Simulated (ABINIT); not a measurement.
# Infrared spectrum of BaZrO₃ from first principles

BaZrO₃, cubic, space group Pm3̄m (No. 221), a = 4.150 Å. Zone-centre modes computed with LDA in ABINIT, at the computed lattice constants. Each line is drawn with a width of 8 cm⁻¹, chosen for the plot; the lines are those of transverse modes, and the longitudinal ones of polar modes lie higher.

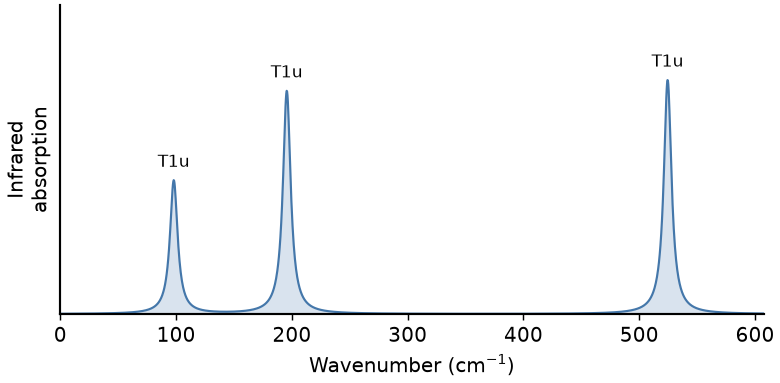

The primitive cell has five atoms, so there are 12 optical modes at the zone centre; they fall on four frequencies. The strongest infrared line is the T1u one at 524.5 cm⁻¹. The vibrations raise the dielectric constant from 4.89 (electrons alone) to 62.7.

Measured cost of this study's runs, whether or not they are used above (ABINIT, LDA, BaZrO3, 5 atoms, k-mesh 6×6×6, cutoff 44 Ha), on shared hosts:

| run | hardware | wall time |
| --- | --- | --- |
| single point | 16 MPI ranks of Arm Neoverse V2 | 10 s |
| zone-centre linear response | 16 MPI ranks of Arm Neoverse V2 | 5 min |
| zone-centre analysis | 1 thread of Arm Neoverse V2 | 0.53 s |

Each time is that of one step. Some steps read the files of earlier runs, which need not all be listed here.
